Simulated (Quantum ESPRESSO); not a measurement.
# Relaxation of cell and atoms of Sn (part 1 of 3)

Sn (2 atoms in the cell), computed with Kohn-Sham DFT of a periodic cell, PBEsol with rVV10, GBRV 1.5 PBEsol, no spin polarisation (Quantum ESPRESSO 7.5).

The structure derives from a Materials Project entry.

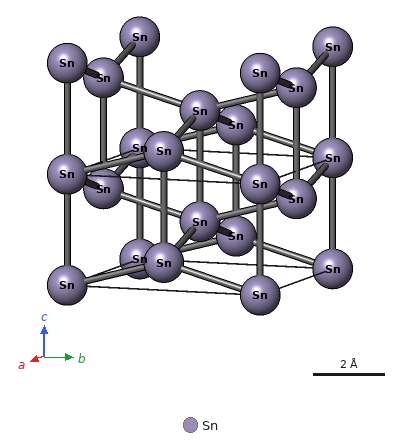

The structure (ball-and-stick view of the cell 2 times as large as that of the calculation, set on its symmetry axes, repeated 1 × 1 × 2, seen slightly off an axis). An atom can appear more than once, as a periodic image.

## The input
```
&CONTROL
  calculation = 'vc-relax'
  prefix = 'pwscf'
  outdir = './tmp'
  pseudo_dir = './pseudo'
  tprnfor = .true.
  tstress = .true.
  disk_io = 'low'
  nstep = 40
  forc_conv_thr = 0.0004
  etot_conv_thr = 1d-05
/
&SYSTEM
  ibrav = 0
  A = 4.45495439
  nat = 2
  ntyp = 1
  ecutwfc = 68
  ecutrho = 544
  nbnd = 21
  input_dft = 'sla+pw+psx+psc+vv10'
  occupations = 'smearing'
  smearing = 'fd'
  degauss = 0.00367493
/
&ELECTRONS
  conv_thr = 4d-10
  electron_maxstep = 120
  mixing_beta = 0.5
/
&IONS
  ion_dynamics = 'bfgs'
/
&CELL
  cell_dynamics = 'bfgs'
  press = 0
  press_conv_thr = 0.3
/
ATOMIC_SPECIES
Sn   118.7100 sn_pbesol_v1.4.uspp.F.UPF
CELL_PARAMETERS alat
  -0.6599709442    0.6599709442    0.3589940208
   0.6599709442   -0.6599709442    0.3589940208
   0.6599709442    0.6599709442   -0.3589940208
ATOMIC_POSITIONS alat
Sn     0.0000000000    0.0000000000    0.0000000000
Sn     0.0000000000    0.6599709442    0.1794970104
K_POINTS automatic
9 9 9 0 0 0
```

Machine: 2 threads of Arm Neoverse V2, 24 GiB of memory available, shared host.

Launched with:
```bash
OMP_NUM_THREADS=1 mpirun -n 2 pw.x -nk 2 -in pw.in > pw.out
```

## Output
```
This program is part of the open-source Quantum ESPRESSO suite
     for quantum simulation of materials; please cite
         "P. Giannozzi et al., J. Phys.:Condens. Matter 21 395502 (2009);
         "P. Giannozzi et al., J. Phys.:Condens. Matter 29 465901 (2017);
         "P. Giannozzi et al., J. Chem. Phys. 152 154105 (2020);
          URL
     in publications or presentations arising from this work. More details at

     IMPORTANT: XC functional enforced from input :
     Exchange-correlation= SLA+PW+PSX+PSC+VV10
                           (   1   4  10   8  26   0   0)
     Any further DFT definition will be discarded
     Please, verify this is what you really want

     Message from routine setup:
     using ibrav=0 with symmetry is DISCOURAGED, use correct ibrav instead

     K-points division:     npool     =       2
     Subspace diagonalization in iterative solution of the eigenvalue problem:
     a serial algorithm will be used

     G-vector sticks info
     --------------------
     sticks:   dense  smooth     PW     G-vecs:    dense   smooth      PW
     Sum        2065    1031    315                79947    28247    4837

     Using Slab Decomposition

     bravais-lattice index     =            0
     lattice parameter (alat)  =       8.4186  a.u.
     unit-cell volume          =     373.1842 (a.u.)^3
     number of atoms/cell      =            2
     number of atomic types    =            1
     number of electrons       =        28.00
     number of Kohn-Sham states=           21
     kinetic-energy cutoff     =      68.0000  Ry
     charge density cutoff     =     544.0000  Ry
     scf convergence threshold =      4.0E-10
     mixing beta               =       0.5000
     number of iterations used =            8  plain     mixing
     energy convergence thresh.=      1.0E-05
     force convergence thresh. =      4.0E-04
     press convergence thresh. =      3.0E-01
     Exchange-correlation= SLA+PW+PSX+PSC+VV10
                           (   1   4  10   8  26   0   0)
     nstep                     =           40

     celldm(1)=   8.418644  celldm(2)=   0.000000  celldm(3)=   0.000000
     celldm(4)=   0.000000  celldm(5)=   0.000000  celldm(6)=   0.000000

     crystal axes: (cart. coord. in units of alat)
               a(1) = (  -0.659971   0.659971   0.358994 )
               a(2) = (   0.659971  -0.659971   0.358994 )
               a(3) = (   0.659971   0.659971  -0.358994 )

     reciprocal axes: (cart. coord. in units 2 pi/alat)
               b(1) = (  0.000000  0.757609  1.392781 )
               b(2) = (  0.757609  0.000000  1.392781 )
               b(3) = (  0.757609  0.757609  0.000000 )

     PseudoPot. # 1 for Sn read from file:
     sn_pbesol_v1.4.uspp.F.UPF
     Pseudo is Ultrasoft + core correction, Zval = 14.0
     Generated by new atomic code, or converted to UPF format
     Using radial grid of  891 points,  6 beta functions with:
                l(1) =   0
                l(2) =   0
                l(3) =   1
                l(4) =   1
                l(5) =   2
                l(6) =   2
     Q(r) pseudized with  8 coefficients,  rinner =    1.350   1.350   1.350
                                                       1.350   1.350

     atomic species   valence    mass     pseudopotential
     Sn               14.00   118.71000     Sn( 1.00)

     16 Sym. Ops., with inversion, found ( 8 have fractional translation)

   Cartesian axes

     site n.     atom                  positions (alat units)
         1        Sn     tau(   1) = (   0.0000000   0.0000000   0.0000000  )
         2        Sn     tau(   2) = (   0.0000000   0.6599709   0.1794970  )

     number of k points=    75  Fermi-Dirac smearing, width (Ry)=  0.0037
                       cart. coord. in units 2pi/alat
        k(    1) = (   0.0000000   0.0000000   0.0000000), wk =   0.0027435
        k(    2) = (   0.0841788   0.0841788   0.0000000), wk =   0.0109739
        k(    3) = (   0.1683576   0.1683576   0.0000000), wk =   0.0109739
        k(    4) = (   0.2525364   0.2525364   0.0000000), wk =   0.0109739
        k(    5) = (   0.3367152   0.3367152   0.0000000), wk =   0.0109739
        k(    6) = (   0.0841788   0.0000000   0.1547534), wk =   0.0219479
        k(    7) = (   0.1683576   0.0841788   0.1547534), wk =   0.0438957
        k(    8) = (   0.2525364   0.1683576   0.1547534), wk =   0.0438957
        k(    9) = (   0.3367152   0.2525364   0.1547534), wk =   0.0438957
        k(   10) = (   0.4208940   0.3367152   0.1547534), wk =   0.0219479
        k(   11) = (   0.1683576   0.0000000   0.3095069), wk =   0.0219479
        k(   12) = (   0.2525364   0.0841788   0.3095069), wk =   0.0438957
        k(   13) = (   0.3367152   0.1683576   0.3095069), wk =   0.0438957
        k(   14) = (   0.4208940   0.2525364   0.3095069), wk =   0.0438957
        k(   15) = (   0.0841788  -0.0841788   0.3095069), wk =   0.0219479
        k(   16) = (   0.2525364   0.0000000   0.4642603), wk =   0.0219479
        k(   17) = (   0.3367152   0.0841788   0.4642603), wk =   0.0438957
        k(   18) = (   0.4208940   0.1683576   0.4642603), wk =   0.0438957
        k(   19) = (   0.5050727   0.2525364   0.4642603), wk =   0.0219479
        k(   20) = (   0.0841788  -0.1683576   0.4642603), wk =   0.0438957
        k(   21) = (   0.3367152   0.0000000   0.6190137), wk =   0.0219479
        k(   22) = (   0.4208940   0.0841788   0.6190137), wk =   0.0438957
        k(   23) = (   0.5050727   0.1683576   0.6190137), wk =   0.0438957
        k(   24) = (   0.0841788  -0.2525364   0.6190137), wk =   0.0438957
        k(   25) = (   0.1683576  -0.1683576   0.6190137), wk =   0.0219479
        k(   26) = (   0.1683576   0.1683576   0.3095069), wk =   0.0219479
        k(   27) = (   0.2525364   0.2525364   0.3095069), wk =   0.0219479
        k(   28) = (   0.3367152   0.3367152   0.3095069), wk =   0.0219479
        k(   29) = (  -0.0000000  -0.0000000   0.3095069), wk =   0.0054870
        k(   30) = (   0.2525364   0.1683576   0.4642603), wk =   0.0438957
        k(   31) = (   0.3367152   0.2525364   0.4642603), wk =   0.0438957
        k(   32) = (   0.4208940   0.3367152   0.4642603), wk =   0.0219479
        k(   33) = (  -0.0000000  -0.0841788   0.4642603), wk =   0.0219479
        k(   34) = (   0.3367152   0.1683576   0.6190137), wk =   0.0438957
        k(   35) = (   0.4208940   0.2525364   0.6190137), wk =   0.0438957
        k(   36) = (  -0.0000000  -0.1683576   0.6190137), wk =   0.0219479
        k(   37) = (   0.0841788  -0.0841788   0.6190137), wk =   0.0219479
        k(   38) = (   0.5050727   0.2525364   0.7737671), wk =   0.0219479
        k(   39) = (  -0.0000000  -0.2525364   0.7737671), wk =   0.0219479
        k(   40) = (   0.0841788  -0.1683576   0.7737671), wk =   0.0438957
        k(   41) = (   0.0000000   0.4208940  -0.4642603), wk =   0.0219479
        k(   42) = (  -0.6734303  -0.2525364  -0.4642603), wk =   0.0438957
        k(   43) = (  -0.5892515  -0.1683576  -0.4642603), wk =   0.0219479
        k(   44) = (  -0.0000000   0.3367152  -0.3095069), wk =   0.0219479
        k(   45) = (   0.0841788   0.4208940  -0.3095069), wk =   0.0438957
        k(   46) = (  -0.5892515  -0.2525364  -0.3095069), wk =   0.0438957
        k(   47) = (   0.0000000   0.2525364  -0.1547534), wk =   0.0219479
        k(   48) = (   0.0841788   0.3367152  -0.1547534), wk =   0.0438957
        k(   49) = (   0.1683576   0.4208940  -0.1547534), wk =   0.0438957
        k(   50) = (  -0.5050727  -0.2525364  -0.1547534), wk =   0.0219479
        k(   51) = (  -0.0000000   0.1683576  -0.0000000), wk =   0.0109739
        k(   52) = (   0.0841788   0.2525364  -0.0000000), wk =   0.0219479
        k(   53) = (   0.1683576   0.3367152  -0.0000000), wk =   0.0219479
        k(   54) = (   0.2525364   0.4208940  -0.0000000), wk =   0.0219479
        k(   55) = (   0.3367152   0.3367152   0.6190137), wk =   0.0219479
        k(   56) = (  -0.0000000   0.0000000   0.6190137), wk =   0.0054870
        k(   57) = (  -0.0000000  -0.0841788   0.7737671), wk =   0.0219479
        k(   58) = (  -0.0000000  -0.1683576   0.9285206), wk =   0.0219479
        k(   59) = (   0.0841788  -0.0841788   0.9285206), wk =   0.0219479
        k(   60) = (   0.0000000   0.5050727  -0.3095069), wk =   0.0219479
        k(   61) = (  -0.6734303  -0.1683576  -0.3095069), wk =   0.0438957
        k(   62) = (  -0.0000000   0.4208940  -0.1547534), wk =   0.0219479
        k(   63) = (   0.0841788   0.5050727  -0.1547534), wk =   0.0438957
        k(   64) = (  -0.5892515  -0.1683576  -0.1547534), wk =   0.0219479
        k(   65) = (   0.0000000   0.3367152   0.0000000), wk =   0.0109739
        k(   66) = (   0.0841788   0.4208940   0.0000000), wk =   0.0219479
        k(   67) = (   0.1683576   0.5050727   0.0000000), wk =   0.0219479
        k(   68) = (  -0.0000000  -0.0000000   0.9285206), wk =   0.0054870
        k(   69) = (  -0.0000000  -0.0841788   1.0832740), wk =   0.0219479
        k(   70) = (   0.0000000   0.5892515  -0.1547534), wk =   0.0219479
        k(   71) = (  -0.6734303  -0.0841788  -0.1547534), wk =   0.0219479
        k(   72) = (  -0.0000000   0.5050727  -0.0000000), wk =   0.0109739
        k(   73) = (   0.0841788   0.5892515  -0.0000000), wk =   0.0219479
        k(   74) = (  -0.0000000   0.0000000   1.2380274), wk =   0.0054870
        k(   75) = (   0.0000000   0.6734303   0.0000000), wk =   0.0109739

     Dense  grid:    79947 G-vectors     FFT dimensions: (  64,  64,  64)

     Smooth grid:    28247 G-vectors     FFT dimensions: (  48,  48,  48)

     Initial potential from superposition of free atoms

     starting charge      25.9999, renormalised to      28.0000

Carrying out rVV10 run using the following parameters:
Nqs =      20    Nr_points =    1024   r_max =   100.000
b_value =  6.30000    beta =  0.00901
     q_mesh =  0.00010000  0.00030000  0.00058939  0.00100810
               0.00161396  0.00249058  0.00375900  0.00559430
               0.00824984  0.01209221  0.01765183  0.02569619
               0.03733578  0.05417739  0.07854596  0.11380545
               0.16482331  0.23864234  0.34545298  0.50000000

Gradients computed in Reciprocal space

     Starting wfcs are   18 randomized atomic wfcs +    3 random wfcs

     Self-consistent Calculation

     iteration #  1     ecut=    68.00 Ry     beta= 0.50
     Davidson diagonalization with overlap
     ethr =  1.00E-02,  avg # of iterations =  8.5

     total energy              =    -317.03831841 Ry
     estimated scf accuracy    <       2.35539942 Ry

     iteration #  2     ecut=    68.00 Ry     beta= 0.50
     Davidson diagonalization with overlap
     ethr =  8.41E-03,  avg # of iterations =  2.0

     total energy              =    -317.56382915 Ry
     estimated scf accuracy    <       0.02264566 Ry

     iteration #  3     ecut=    68.00 Ry     beta= 0.50
     Davidson diagonalization with overlap
     ethr =  8.09E-05,  avg # of iterations =  5.6

     total energy              =    -317.57046642 Ry
     estimated scf accuracy    <       0.00694823 Ry

     iteration #  4     ecut=    68.00 Ry     beta= 0.50
     Davidson diagonalization with overlap
     ethr =  2.48E-05,  avg # of iterations =  2.6

     total energy              =    -317.57126858 Ry
     estimated scf accuracy    <       0.00172731 Ry

     iteration #  5     ecut=    68.00 Ry     beta= 0.50
     Davidson diagonalization with overlap
     ethr =  6.17E-06,  avg # of iterations =  2.7

     total energy              =    -317.57191280 Ry
     estimated scf accuracy    <       0.00027227 Ry

     iteration #  6     ecut=    68.00 Ry     beta= 0.50
     Davidson diagonalization with overlap
     ethr =  9.72E-07,  avg # of iterations =  1.7

     total energy              =    -317.57191264 Ry
     estimated scf accuracy    <       0.00002884 Ry

     iteration #  7     ecut=    68.00 Ry     beta= 0.50
     Davidson diagonalization with overlap
     ethr =  1.03E-07,  avg # of iterations =  2.1

     total energy              =    -317.57192238 Ry
     estimated scf accuracy    <       0.00000002 Ry

     iteration #  8     ecut=    68.00 Ry     beta= 0.50
     Davidson diagonalization with overlap
     ethr =  8.11E-11,  avg # of iterations =  7.8

     total energy              =    -317.57192300 Ry
     estimated scf accuracy    <       0.00000034 Ry

     iteration #  9     ecut=    68.00 Ry     beta= 0.50
     Davidson diagonalization with overlap
     ethr =  8.11E-11,  avg # of iterations =  3.0

     total energy              =    -317.57192307 Ry
     estimated scf accuracy    <          3.6E-09 Ry

     iteration # 10     ecut=    68.00 Ry     beta= 0.50
     Davidson diagonalization with overlap
     ethr =  1.28E-11,  avg # of iterations =  2.4

     total energy              =    -317.57192307 Ry
     estimated scf accuracy    <          6.1E-10 Ry

[... 51 further cycles ...]
     iteration #  9     ecut=    68.00 Ry     beta= 0.50
     Davidson diagonalization with overlap
     ethr =  7.12E-11,  avg # of iterations =  3.0

     total energy              =    -317.57497135 Ry
     estimated scf accuracy    <          5.0E-10 Ry

     iteration # 10     ecut=    68.00 Ry     beta= 0.50
     Davidson diagonalization with overlap
     ethr =  1.79E-12,  avg # of iterations =  3.2

     total energy              =    -317.57497135 Ry
     estimated scf accuracy    <          1.2E-10 Ry

     iteration # 11     ecut=    68.00 Ry     beta= 0.50
     Davidson diagonalization with overlap
     ethr =  4.39E-13,  avg # of iterations =  2.1

     total energy              =    -317.57497135 Ry
     estimated scf accuracy    <          1.5E-11 Ry

     iteration # 12     ecut=    68.00 Ry     beta= 0.50
     Davidson diagonalization with overlap
     ethr =  1.00E-13,  avg # of iterations =  1.2

     total energy              =    -317.57497135 Ry
     estimated scf accuracy    <          1.7E-11 Ry

     iteration # 13     ecut=    68.00 Ry     beta= 0.50
     Davidson diagonalization with overlap
     ethr =  1.00E-13,  avg # of iterations =  2.0

     total energy              =    -317.57497135 Ry
     estimated scf accuracy    <          2.2E-11 Ry

     iteration # 14     ecut=    68.00 Ry     beta= 0.50
     Davidson diagonalization with overlap
     ethr =  1.00E-13,  avg # of iterations =  2.0

     total energy              =    -317.57497135 Ry
     estimated scf accuracy    <          5.9E-11 Ry

     iteration # 15     ecut=    68.00 Ry     beta= 0.50
     Davidson diagonalization with overlap
     ethr =  1.00E-13,  avg # of iterations =  1.0

     total energy              =    -317.57497135 Ry
     estimated scf accuracy    <          2.0E-11 Ry

     iteration # 16     ecut=    68.00 Ry     beta= 0.50
     Davidson diagonalization with overlap
     ethr =  1.00E-13,  avg # of iterations =  1.0

     total energy              =    -317.57497135 Ry
     estimated scf accuracy    <          1.0E-11 Ry

     iteration # 17     ecut=    68.00 Ry     beta= 0.50
     Davidson diagonalization with overlap
     ethr =  1.00E-13,  avg # of iterations =  1.0

     total energy              =    -317.57497135 Ry
     estimated scf accuracy    <          5.0E-12 Ry

     iteration # 18     ecut=    68.00 Ry     beta= 0.50
     Davidson diagonalization with overlap
     ethr =  1.00E-13,  avg # of iterations =  1.0

     End of self-consistent calculation

          k = 0.0000 0.0000 0.0000 (  3283 PWs)   bands (ev):

   -10.2157 -10.1282 -10.0727 -10.0680  -9.8716  -9.8716  -9.8600  -9.8600
    -9.7639  -9.6403  -0.1918   7.7890   9.2054   9.2054  14.1595  17.7984
    17.7984  18.7863  18.8861  21.3774  22.0908

          k = 0.0860 0.0860 0.0000 (  3290 PWs)   bands (ev):

   -10.2037 -10.1300 -10.0747 -10.0624  -9.8773  -9.8659  -9.8573  -9.8559
    -9.7711  -9.6526  -0.0761   6.7992   9.3451   9.9601  14.7082  16.8469
    17.1526  18.7056  18.8007  22.1129  22.1616

          k = 0.1720 0.1720 0.0000 (  3286 PWs)   bands (ev):

   -10.1688 -10.1338 -10.0908 -10.0333  -9.8959  -9.8526  -9.8519  -9.8439
    -9.7910  -9.6855   0.2713   5.3277   9.7599  10.8474  15.3321  15.8953
    16.2317  18.3343  18.4557  21.8279  21.9988

          k = 0.2580 0.2580-0.0000 (  3292 PWs)   bands (ev):

   -10.1360 -10.1153 -10.1092  -9.9899  -9.9313  -9.8561  -9.8385  -9.8250
    -9.8147  -9.7278   0.8503   3.9247  10.4382  11.6337  13.8473  14.6123
    18.0049  18.0832  18.4047  21.5698  21.6785

          k = 0.3440 0.3440 0.0000 (  3308 PWs)   bands (ev):

   -10.1334 -10.1243 -10.0504  -9.9851  -9.9392  -9.8898  -9.8285  -9.8233
    -9.7999  -9.7676   1.6587   2.6892  11.3620  12.4776  12.5083  13.4627
    17.8327  17.8590  20.8692  21.4282  21.6061

          k = 0.0860 0.0000 0.1596 (  3288 PWs)   bands (ev):

   -10.2066 -10.0976 -10.0619 -10.0320  -9.8935  -9.8891  -9.8640  -9.8634
    -9.7690  -9.6498   0.0678   7.4254   9.2334  10.0658  14.5914  16.4737
    16.9306  17.3367  17.7789  20.5434  20.5689

          k = 0.1720 0.0860 0.1596 (  3285 PWs)   bands (ev):

   -10.1845 -10.1017 -10.0483 -10.0421  -9.8955  -9.8769  -9.8646  -9.8566
    -9.7826  -9.6715   0.2994   6.2273   9.2733  11.1024  15.3198  15.6145
    16.4176  16.8090  17.5068  20.7575  21.3335

          k = 0.2580 0.1720 0.1596 (  3288 PWs)   bands (ev):

   -10.1435 -10.1056 -10.0692 -10.0074  -9.9197  -9.8664  -9.8487  -9.8446
    -9.8078  -9.7080   0.7625   4.8153   9.7417  11.9728  13.9457  15.7743
    16.0541  16.8781  17.4746  21.6836  22.5423

          k = 0.3440 0.2580 0.1596 (  3290 PWs)   bands (ev):

   -10.1101 -10.0888 -10.0835  -9.9653  -9.9604  -9.8708  -9.8389  -9.8328
    -9.8182  -9.7489   1.4558   3.5039  10.4809  12.6209  12.8094  14.7849
    15.6200  16.5114  19.8288  22.8136  23.7921

          k = 0.4300 0.3440 0.1596 (  3286 PWs)   bands (ev):

   -10.1032 -10.1018 -10.0241 -10.0215  -9.9151  -9.9069  -9.8355  -9.8354
    -9.7896  -9.7836   2.3687   2.3793  11.3986  11.5043  13.6857  13.7937
    15.4997  16.3939  22.3802  22.4545  23.1878

          k = 0.1720 0.0000 0.3191 (  3276 PWs)   bands (ev):

   -10.1806 -10.0347 -10.0312  -9.9714  -9.9352  -9.8924  -9.8858  -9.8734
    -9.7831  -9.6725   0.8485   7.1510   9.3800  11.7005  13.2132  14.2865
    15.6887  16.0705  16.8652  18.9874  20.0088

          k = 0.2580 0.0860 0.3191 (  3287 PWs)   bands (ev):

   -10.1552 -10.0409 -10.0140  -9.9997  -9.9267  -9.9008  -9.8668  -9.8540
    -9.8013  -9.6987   1.1950   6.0595   9.3144  12.3005  13.0545  14.2013
    14.9274  16.7352  17.5099  19.5773  19.9714

          k = 0.3440 0.1720 0.3191 (  3278 PWs)   bands (ev):

   -10.1187 -10.0462 -10.0293  -9.9771  -9.9490  -9.8897  -9.8494  -9.8353
    -9.8263  -9.7343   1.7705   4.7720   9.7573  11.9074  13.1542  13.8031
    14.5729  16.9451  18.9148  20.0512  21.3507

          k = 0.4300 0.2580 0.3191 (  3275 PWs)   bands (ev):

   -10.0852 -10.0486 -10.0351  -9.9940  -9.9327  -9.8793  -9.8580  -9.8413
    -9.8121  -9.7669   2.5695   3.5811  10.4243  11.3470  12.5641  13.7833
    15.1583  16.0698  20.6956  21.8384  22.7062
```

The Quantum ESPRESSO run behind this (2 atoms in its input) took 9.5 min of wall time on 2 MPI ranks of Arm Neoverse V2. The machine was shared with other jobs.
